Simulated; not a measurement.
# Neighbours in Ir, shell by shell

Iridium (Ir), cubic, space group Fm3̄m (No. 225); a = 3.871 Å. The picture shows the structure after relaxing cell and atoms with PBE.

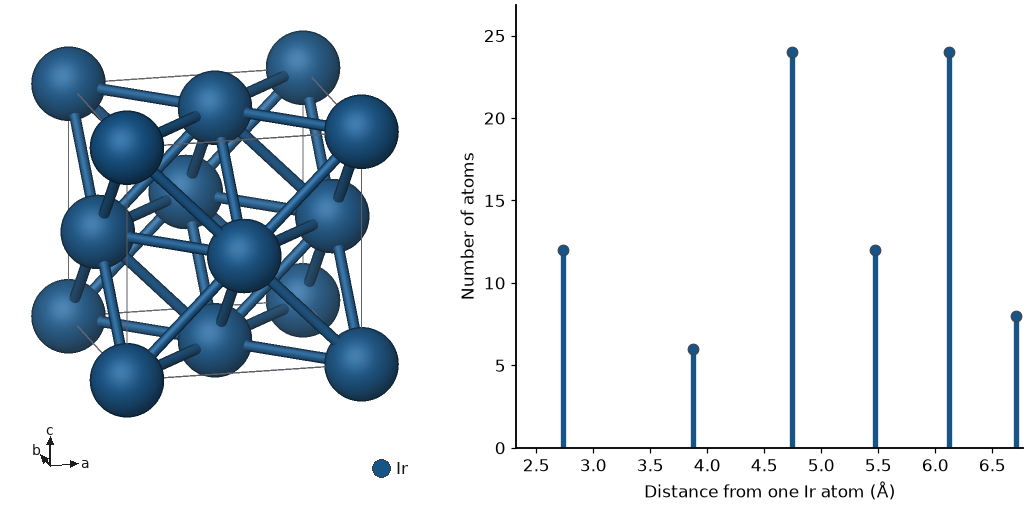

Counting outward from one Ir, the atoms come in shells: 12 Ir at 2.74 Å, 6 Ir at 3.87 Å, 24 Ir at 4.74 Å and 12 Ir at 5.47 Å. Twelve nearest neighbours, six at √2 and 24 at √3 times their distance mark a face-centred cubic lattice. These are the distances at which a pair distribution function of the crystal peaks.

```
distance (Å)  element  atoms
       2.737       Ir     12
       3.871       Ir      6
       4.741       Ir     24
       5.474       Ir     12
       6.120       Ir     24
       6.705       Ir      8
```

Cost of the run (cell relaxation, PBE, Ir, 1 atom, k-mesh 22×22×22, cutoff 420 eV): 3.2 s of wall time on 4 threads of Arm Neoverse V2, shared host.
